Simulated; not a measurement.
# GaP: gap against strain, [001]

GaP, trigonal, space group R3̄m (No. 166); a = 3.826 Å and c = 19.037 Å. The plane perpendicular to [001] was stretched or squeezed and the cell left free along [001], as in a thin film on a substrate; bands by Quantum ESPRESSO with PBEsol. The gap is that between the band edges, searched over the whole zone.

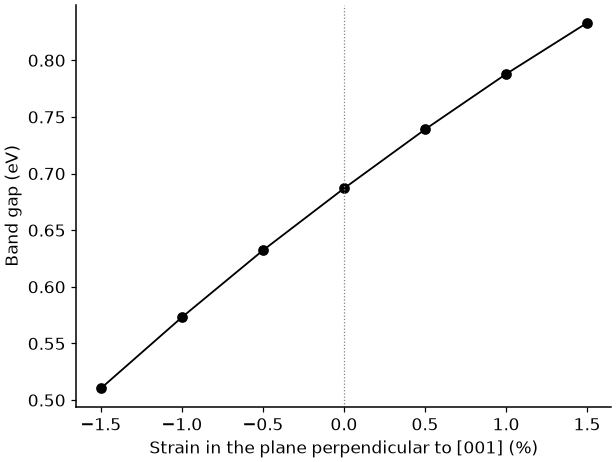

The gap is 0.69 eV without strain. At 0.5 % of compression it narrows by 55 meV, at 0.5 % of stretching it widens by 52 meV. PBEsol as a rule gives gaps that are too small; their change with strain is more reliable. GaP normally takes another structure (F4̄3m).

Values given without a source come from calculations.

Wall times in the study that this comes from, which may hold more runs than are used here (Quantum ESPRESSO's pw.x, PBEsol, GaP, 4 atoms, cutoff 45 Ry), all on 4 MPI ranks of Arm Neoverse V2, shared host:

| run | k-mesh | dense mesh | runs | wall time |
| --- | --- | --- | --- | --- |
| SCF | 6×6×6 | – | 2 | 33 to 44 s each |
| cell relaxation | 6×6×6 | – | 1 | 4.1 min |
| relaxation of atoms | 6×6×6 | – | 16 | 41 s to 2 min each |
| states at fixed density | 12×12×12 | 12×12×12 | 7 | 2.4 to 2.5 min each |
| bands at fixed density | – | – | 27 | 14 s to 2.4 min each |

Each time is that of one step. Some steps read the files of earlier runs, which need not all be listed here.

[This study's Quantum ESPRESSO runs used version 7.5.]
